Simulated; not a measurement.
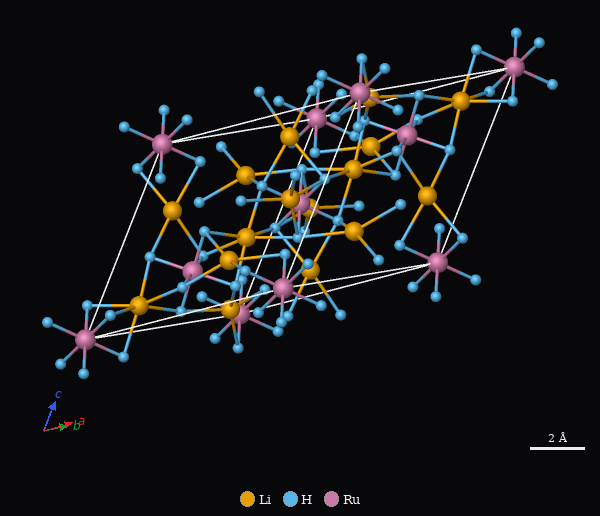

Fig. 1: The input geometry (ball-and-stick view of the cell of the calculation, seen at an oblique angle; bonded neighbours outside the cell are drawn too).

# Field-gradient calculation of Li4RuH6 (part 1 of 2)

System: Li4RuH6 (R-3c, 44 atoms in the cell).
Method: DFT, PBE, plane-wave PAW, default files, scalar-relativistic, no spin polarisation.

The structure derives from a Materials Project entry. It belongs to a series of runs on one base structure; here: core holes.

## Output
```
Ru: output.efg is read without spin–orbit coupling, which moves field gradients at and beside such atoms by some per cent and up to a factor of two; PAW files take it under magnetization.noncollinear and magnetization.spin_orbit
Engine: dft, x86_64-unknown-linux-gnu
Pseudopotentials: kind: paw
Pseudopotential: Li, paw, valence charge 3, recommended cutoff 420 eV (normal), Li.paw
Pseudopotential: H, paw, valence charge 1, recommended cutoff 420 eV (normal), H.paw
Pseudopotential: Ru, paw, valence charge 16, recommended cutoff 420 eV (normal), Ru.paw
Functional definition: PBE
  parameter kappa = 0.804
  parameter beta = 0.06672455060314922
  exchange = pbe_x(kappa = kappa, mu = beta*pi^2/3)
  correlation = pbe_c(beta = beta)
Crystal: 44 atoms, lattice volume = 372.550 Å³
Basis set: ecut = 420 eV, 7347 PW (Γ), exchange–correlation on 108×108×108 points (8 copies of the dense FFT grid, shifted against one another)
Bands: 112, of which v1, the nominal top of the filled ones, is band 68 counted from 1 (67 counted from 0)
Symmetry: 24 space group operations
Space group: R-3c (ITA 167), of the structure as read, at distance tolerance 7.2e-5 Å
k-points: 13 of 64
Non-local potential: Li, projectors of the file, l = 0: 3, l = 1: 2, l = 2: 1
Non-local potential: H, projectors of the file, l = 0: 2, l = 1: 1
Non-local potential: Ru, projectors of the file, l = 0: 3, l = 1: 2, l = 2: 2, l = 3: 1
PAW form: soft (Blöchl's): semilocal exchange-correlation on the pseudo side does not see the compensation charge
PAW one-centre angular grid: Li, 110 points (default); XC on 64 Gauss nodes
PAW one-centre angular grid: H, 110 points (default); XC on 64 Gauss nodes
PAW one-centre angular grid: Ru, 590 points (default); XC on 64 Gauss nodes
Initial density: superposition of atomic densities (neutral atoms: chi_scale 0, normalization atom), corrected by the library's trained network
Initial wavefunctions: pseudopotential atomic-orbital guess
Functional: x = pbe(κ = 0.804, μ = 0.2195149727645171), c = pbe(β = 0.06672455060314922)
SCF iter   1: F=—  HF=-27189.459156 eV  |F-HF|=—  |Δ(HF+E_count)|=         —  Δρ=3.41e-3  dr2=2.81e-2  ethr=1.77e-3  ⟨swp⟩=4.0  Hψ=4644  notcnv=0  defer=516
preconditioner: auto → Resta (q_TF=auto, 2.306 Å⁻¹)  ε∞=3.7  [insulator: Δε(μ)=2.433 eV  Ē_g=9.932 eV  n_scr=64 (ndim 8)  ℏωp=16.3 eV  f_vac=0.000  ε∞_Penn≈3.7]
SCF iter   2: F=—  HF=-27189.457064 eV  |F-HF|=—  |Δ(HF+E_count)|=   2.09e-3  Δρ=1.66e-3  dr2=8.04e-3  ethr=2.07e-5  ⟨swp⟩=2.1  Hψ=2075  notcnv=0  defer=544
SCF iter   3: F=—  HF=-27189.458604 eV  |F-HF|=—  |Δ(HF+E_count)|=   1.54e-3  Δρ=1.13e-3  dr2=7.82e-3  ethr=5.91e-6  ⟨swp⟩=2.1  Hψ=1635  notcnv=0  defer=115
automatic band count: iteration 3 solves 79 bands in place of 112: the levels show a gap, and the empty bands left out lie too high to hold charge; the band table lists the bands solved (type scf.n_extra_bands for more)
SCF iter   4: F=—  HF=-27189.457599 eV  |F-HF|=—  |Δ(HF+E_count)|=   1.01e-3  Δρ=2.45e-4  dr2=1.76e-4  ethr=5.75e-6  ⟨swp⟩=2.0  Hψ=1369  notcnv=0  defer=113
SCF iter   5: F=—  HF=-27189.457745 eV  |F-HF|=—  |Δ(HF+E_count)|=   1.46e-4  Δρ=4.52e-5  dr2=7.12e-6  ethr=1.29e-7  ⟨swp⟩=2.0  Hψ=1642  notcnv=0  defer=80
SCF iter   6: F=—  HF=-27189.457623 eV  |F-HF|=—  |Δ(HF+E_count)|=   1.22e-4  Δρ=7.02e-6  dr2=1.71e-7  ethr=5.23e-9  ⟨swp⟩=2.0  Hψ=1780  notcnv=0  defer=66
SCF iter   7: F=-27189.457623 eV  HF=-27189.457623 eV  |F-HF|=4.38e-9  |Δ(HF+E_count)|=   1.28e-7  Δρ=1.44e-6  dr2=9.64e-9  ethr=7.35e-11  ⟨swp⟩=11.2  Hψ=4042  notcnv=0
SCF 1 converged in 7 iterations: F = -27189.457623 eV  dr2 = 9.64e-9
  greatest PAW one-centre occupation: 1.000 electrons in one spin orbital (limit 2), on the Li atom at site 3 (counted from 0), in its partial waves of l = 0
```

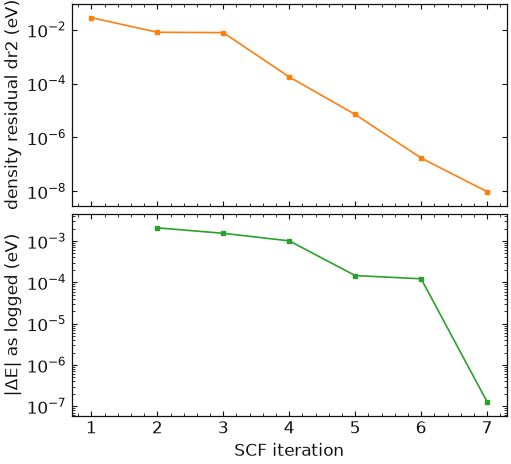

Fig. 2: Convergence of the self-consistent field: density residual dr2 and size of the energy change against the SCF iteration. The residual falls at every step.

```
── core hole 1/1: 3d of Ru 40 ──
── 3d of Ru 40: 274.488 eV over the cell without the hole, in 12 iterations ──
SCF converged after 7 iterations
Free energy (F): -27189.457623 eV
Harris-Foulkes:  -27189.457623 eV  (|F-HF|=4.38e-9)
Internal energy: -27189.457623 eV  (E = F + TS)
E sigma→0 (E₀):  -27189.457623 eV
Fermi energy:    3.435370 eV
--- Per-component energies (eV) ---
  E_band       = -2663.319685
  E_kinetic    = 2751.415665
  E_local      = -13038.544458  (includes V_loc(G=0)·N_el)
  E_nonlocal   = 871.941329
  E_hartree    = 4665.748741
  E_xc         = -1162.963665
  E_vxc        = -1474.823052  (∫ρ·V_xc dr)
  E_paw        = -14191.693821  (= ΣΔE_a)
  E_vpaw       = -1104.776260  (= ΣTr[D̂ρ^β])
  E_aug_tail   = -0.028605  (compensation charges beyond the density's cutoff)
  E_ewald      = -7085.332809
  E_smearing   = -0.000000  (= −TS)
  E_closure    = 0.000000  (closes the sum)
  Σ components = -27189.457623   (vs F -27189.457623, Δ=0.00e0)
--- Forces (eV/Å), atoms counted from 1 ---
  atom   1  Li     0.00000000     0.00000000     0.00000000
  atom   2  Li     0.00000000     0.00000000     0.00000000
  atom   3  Li    -0.00000000     0.00000000    -0.00000000
  atom   4  Li    -0.00000000    -0.00000000    -0.00000000
  atom   5  Li    -0.00703086    -0.01217781     0.00000000
  atom   6  Li    -0.00703086    -0.01217781     0.00000000
  atom   7  Li     0.01406172    -0.00000000    -0.00000000
  atom   8  Li     0.01406172    -0.00000000    -0.00000000
  atom   9  Li    -0.00703086     0.01217781    -0.00000000
  atom  10  Li    -0.00703086     0.01217781    -0.00000000
  atom  11  Li    -0.01406172     0.00000000    -0.00000000
  atom  12  Li    -0.01406172     0.00000000     0.00000000
  atom  13  Li     0.00703086    -0.01217781     0.00000000
  atom  14  Li     0.00703086    -0.01217781     0.00000000
  atom  15  Li     0.00703086     0.01217781    -0.00000000
  atom  16  Li     0.00703086     0.01217781     0.00000000
  atom  17  H      0.01445540     0.06403259    -0.03903127
  atom  18  H      0.01445540     0.06403259    -0.03903127
  atom  19  H     -0.06268155    -0.01949755    -0.03903127
  atom  20  H     -0.06268155    -0.01949755    -0.03903127
  atom  21  H      0.04822615    -0.04453504    -0.03903127
  atom  22  H      0.04822615    -0.04453504    -0.03903127
  atom  23  H      0.06268155    -0.01949755    -0.03903127
  atom  24  H      0.06268155    -0.01949755    -0.03903127
  atom  25  H     -0.01445540     0.06403259    -0.03903127
  atom  26  H     -0.01445540     0.06403259    -0.03903127
  atom  27  H     -0.04822615    -0.04453504    -0.03903127
  atom  28  H     -0.04822615    -0.04453504    -0.03903127
  atom  29  H     -0.01445540    -0.06403259     0.03903127
  atom  30  H     -0.01445540    -0.06403259     0.03903127
  atom  31  H      0.06268155     0.01949755     0.03903127
  atom  32  H      0.06268155     0.01949755     0.03903127
  atom  33  H     -0.04822615     0.04453504     0.03903127
  atom  34  H     -0.04822615     0.04453504     0.03903127
  atom  35  H     -0.06268155     0.01949755     0.03903127
  atom  36  H     -0.06268155     0.01949755     0.03903127
  atom  37  H      0.01445540    -0.06403259     0.03903127
  atom  38  H      0.01445540    -0.06403259     0.03903127
  atom  39  H      0.04822615     0.04453504     0.03903127
  atom  40  H      0.04822615     0.04453504     0.03903127
  atom  41  Ru    -0.00000000     0.00000000     0.00000000
  atom  42  Ru    -0.00000000     0.00000000     0.00000000
  atom  43  Ru    -0.00000000     0.00000000     0.00000000
  atom  44  Ru    -0.00000000     0.00000000     0.00000000
  max |Σ_I F_I| component: 6.25e-17 eV/Å
--- PAW observables at the nuclei: V_zz in 10²¹ V/m², potentials from the cell's mean, atoms counted from 1 ---
  atom   1  Li V_zz =    -0.351601   η = 0.0000   by run symmetry: allowed   C_q = +0.3409 MHz
            electrostatic potential = -166.589999 V   contact ρ = 94.721305 e/Å³
  atom   2  Li V_zz =    -0.351601   η = 0.0000   by run symmetry: allowed   C_q = +0.3409 MHz
            electrostatic potential = -166.589999 V   contact ρ = 94.721305 e/Å³
  atom   3  Li V_zz =    -0.351601   η = 0.0000   by run symmetry: allowed   C_q = +0.3409 MHz
            electrostatic potential = -166.589999 V   contact ρ = 94.721305 e/Å³
  atom   4  Li V_zz =    -0.351601   η = 0.0000   by run symmetry: allowed   C_q = +0.3409 MHz
            electrostatic potential = -166.589999 V   contact ρ = 94.721305 e/Å³
  atom   5  Li V_zz =    -0.283933   η = 0.2184   by run symmetry: allowed   C_q = +0.2753 MHz
            electrostatic potential = -165.939931 V   contact ρ = 94.495886 e/Å³
  atom   6  Li V_zz =    -0.283933   η = 0.2184   by run symmetry: allowed   C_q = +0.2753 MHz
            electrostatic potential = -165.939931 V   contact ρ = 94.495886 e/Å³
  atom   7  Li V_zz =    -0.283933   η = 0.2184   by run symmetry: allowed   C_q = +0.2753 MHz
            electrostatic potential = -165.939931 V   contact ρ = 94.495886 e/Å³
  atom   8  Li V_zz =    -0.283933   η = 0.2184   by run symmetry: allowed   C_q = +0.2753 MHz
            electrostatic potential = -165.939931 V   contact ρ = 94.495886 e/Å³
  atom   9  Li V_zz =    -0.283933   η = 0.2184   by run symmetry: allowed   C_q = +0.2753 MHz
            electrostatic potential = -165.939931 V   contact ρ = 94.495886 e/Å³
  atom  10  Li V_zz =    -0.283933   η = 0.2184   by run symmetry: allowed   C_q = +0.2753 MHz
            electrostatic potential = -165.939931 V   contact ρ = 94.495886 e/Å³
  atom  11  Li V_zz =    -0.283933   η = 0.2184   by run symmetry: allowed   C_q = +0.2753 MHz
            electrostatic potential = -165.939931 V   contact ρ = 94.495886 e/Å³
  atom  12  Li V_zz =    -0.283933   η = 0.2184   by run symmetry: allowed   C_q = +0.2753 MHz
            electrostatic potential = -165.939931 V   contact ρ = 94.495886 e/Å³
  atom  13  Li V_zz =    -0.283933   η = 0.2184   by run symmetry: allowed   C_q = +0.2753 MHz
            electrostatic potential = -165.939931 V   contact ρ = 94.495886 e/Å³
  atom  14  Li V_zz =    -0.283933   η = 0.2184   by run symmetry: allowed   C_q = +0.2753 MHz
            electrostatic potential = -165.939931 V   contact ρ = 94.495886 e/Å³
  atom  15  Li V_zz =    -0.283933   η = 0.2184   by run symmetry: allowed   C_q = +0.2753 MHz
            electrostatic potential = -165.939931 V   contact ρ = 94.495886 e/Å³
  atom  16  Li V_zz =    -0.283933   η = 0.2184   by run symmetry: allowed   C_q = +0.2753 MHz
            electrostatic potential = -165.939931 V   contact ρ = 94.495886 e/Å³
  atom  17  H  V_zz =    +0.920665   η = 0.0976   by run symmetry: allowed   C_q = +0.0636 MHz
            electrostatic potential = -39.331255 V   contact ρ = 2.823251 e/Å³
  atom  18  H  V_zz =    +0.920665   η = 0.0976   by run symmetry: allowed   C_q = +0.0636 MHz
            electrostatic potential = -39.331255 V   contact ρ = 2.823251 e/Å³
  atom  19  H  V_zz =    +0.920665   η = 0.0976   by run symmetry: allowed   C_q = +0.0636 MHz
            electrostatic potential = -39.331255 V   contact ρ = 2.823251 e/Å³
  atom  20  H  V_zz =    +0.920665   η = 0.0976   by run symmetry: allowed   C_q = +0.0636 MHz
            electrostatic potential = -39.331255 V   contact ρ = 2.823251 e/Å³
  atom  21  H  V_zz =    +0.920665   η = 0.0976   by run symmetry: allowed   C_q = +0.0636 MHz
            electrostatic potential = -39.331255 V   contact ρ = 2.823251 e/Å³
  atom  22  H  V_zz =    +0.920665   η = 0.0976   by run symmetry: allowed   C_q = +0.0636 MHz
            electrostatic potential = -39.331255 V   contact ρ = 2.823251 e/Å³
  atom  23  H  V_zz =    +0.920665   η = 0.0976   by run symmetry: allowed   C_q = +0.0636 MHz
            electrostatic potential = -39.331255 V   contact ρ = 2.823251 e/Å³
  atom  24  H  V_zz =    +0.920665   η = 0.0976   by run symmetry: allowed   C_q = +0.0636 MHz
            electrostatic potential = -39.331255 V   contact ρ = 2.823251 e/Å³
  atom  25  H  V_zz =    +0.920665   η = 0.0976   by run symmetry: allowed   C_q = +0.0636 MHz
            electrostatic potential = -39.331255 V   contact ρ = 2.823251 e/Å³
  atom  26  H  V_zz =    +0.920665   η = 0.0976   by run symmetry: allowed   C_q = +0.0636 MHz
            electrostatic potential = -39.331255 V   contact ρ = 2.823251 e/Å³
  atom  27  H  V_zz =    +0.920665   η = 0.0976   by run symmetry: allowed   C_q = +0.0636 MHz
            electrostatic potential = -39.331255 V   contact ρ = 2.823251 e/Å³
  atom  28  H  V_zz =    +0.920665   η = 0.0976   by run symmetry: allowed   C_q = +0.0636 MHz
            electrostatic potential = -39.331255 V   contact ρ = 2.823251 e/Å³
  atom  29  H  V_zz =    +0.920665   η = 0.0976   by run symmetry: allowed   C_q = +0.0636 MHz
            electrostatic potential = -39.331255 V   contact ρ = 2.823251 e/Å³
  atom  30  H  V_zz =    +0.920665   η = 0.0976   by run symmetry: allowed   C_q = +0.0636 MHz
            electrostatic potential = -39.331255 V   contact ρ = 2.823251 e/Å³
  atom  31  H  V_zz =    +0.920665   η = 0.0976   by run symmetry: allowed   C_q = +0.0636 MHz
            electrostatic potential = -39.331255 V   contact ρ = 2.823251 e/Å³
  atom  32  H  V_zz =    +0.920665   η = 0.0976   by run symmetry: allowed   C_q = +0.0636 MHz
            electrostatic potential = -39.331255 V   contact ρ = 2.823251 e/Å³
```

Timing: the run behind this (44 atoms in its input) took 2 min of wall time on one thread of Intel Xeon 6975P-C (Granite Rapids). Launch command: `dft run input.yaml --threads 1 --pin off --max-ram 2560MiB --backend cpu --events-out ev --progress --plain --runs-dir out`. The host was shared, so the time is rough. The program was a development build.
